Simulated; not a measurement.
# GaP: infrared lines

GaP in the hexagonal space group P6₃mc; a = 3.799 Å and c = 6.265 Å. Zone-centre modes computed with LDA by linear response (a plane-wave cutoff of 420 eV and 9 × 9 × 4 k-points), at the computed lattice constants. Each line is drawn with a width of 8 cm⁻¹, chosen for the plot; the lines are those of transverse modes, and the longitudinal ones of polar modes lie higher.

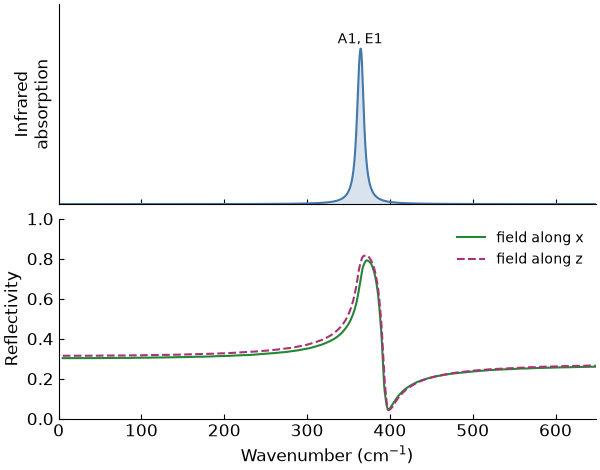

**At which wavenumber is the strongest infrared line?** 365.6 cm⁻¹.

**How many lines does the infrared spectrum show, counting those above 3 % of the strongest?** Two, although there are 9 optical modes at the zone centre.

| frequency (cm⁻¹) | modes | infrared (strongest = 100) |
| --- | --- | --- |
| 75.6 | 2 | 0 |
| 232.5 | 1 | 0 |
| 356.9 | 2 | 0 |
| 362.6 | 1 | 59 |
| 365.6 | 2 | 100 |
| 374.2 | 1 | 0 |

The reflectivity treats each mode as an oscillator whose damping is assumed to be 2 % of its frequency.

Run time: 2.6 min on 2 threads of Arm Neoverse V2, shared host (DFPT phonons, LDA, GaP, 4 atoms, k-mesh 9×9×4, cutoff 420 eV).
